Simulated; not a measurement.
# Electronic density of states of 1T-TiTe₂ monolayer

1T-TiTe₂ monolayer, a = 3.777 Å in the plane. A PBEsol calculation by the program (a plane-wave cutoff of 420 eV and 12 × 12 × 1 k-points). The curves are smoothed (Gaussian, σ = 0.13 eV). Zero is the Fermi level.

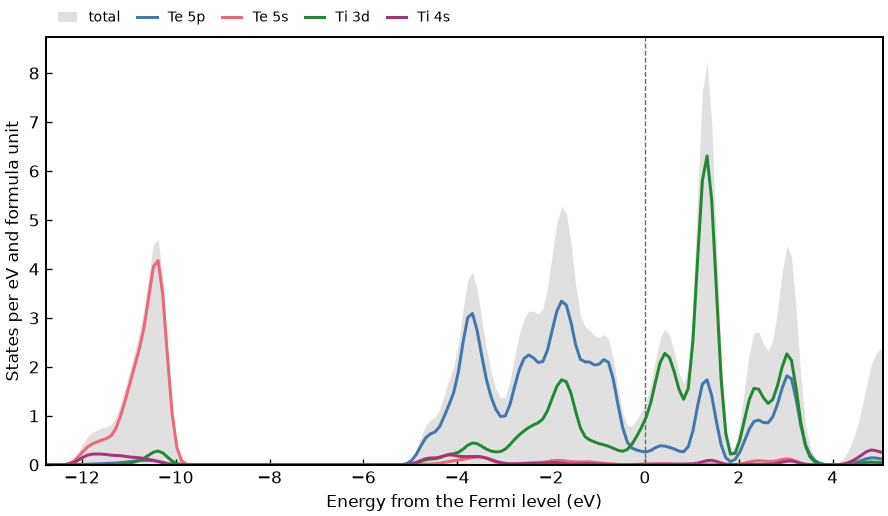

At the Fermi level the density of states is 1.2 states per eV and formula unit, mostly Ti 3d (74 %) with Te 5p (21 %). From the Fermi level filled states run without a break down to −5.0 eV; the lowest 1 eV of this range is mostly Te 5p (70 %) with Ti 4s (13 %) and Ti 3d (12 %). The highest peak of filled states in the plot, at about −1.8 eV, is mainly Te 5p (64 %) with Ti 3d (32 %).

By the usual oxidation states every shell is full or empty here, so PBEsol may have closed a gap that the real material has. The run has no spin–orbit coupling, which matters for Te.

The run (SCF, states at listed k-points, fields at the nuclei and DOS, PBEsol, TiTe2, 3 atoms, k-mesh 12×12×1, cutoff 420 eV) took 21 s on 2 threads of AMD EPYC 7R43 (Zen 3), shared host.
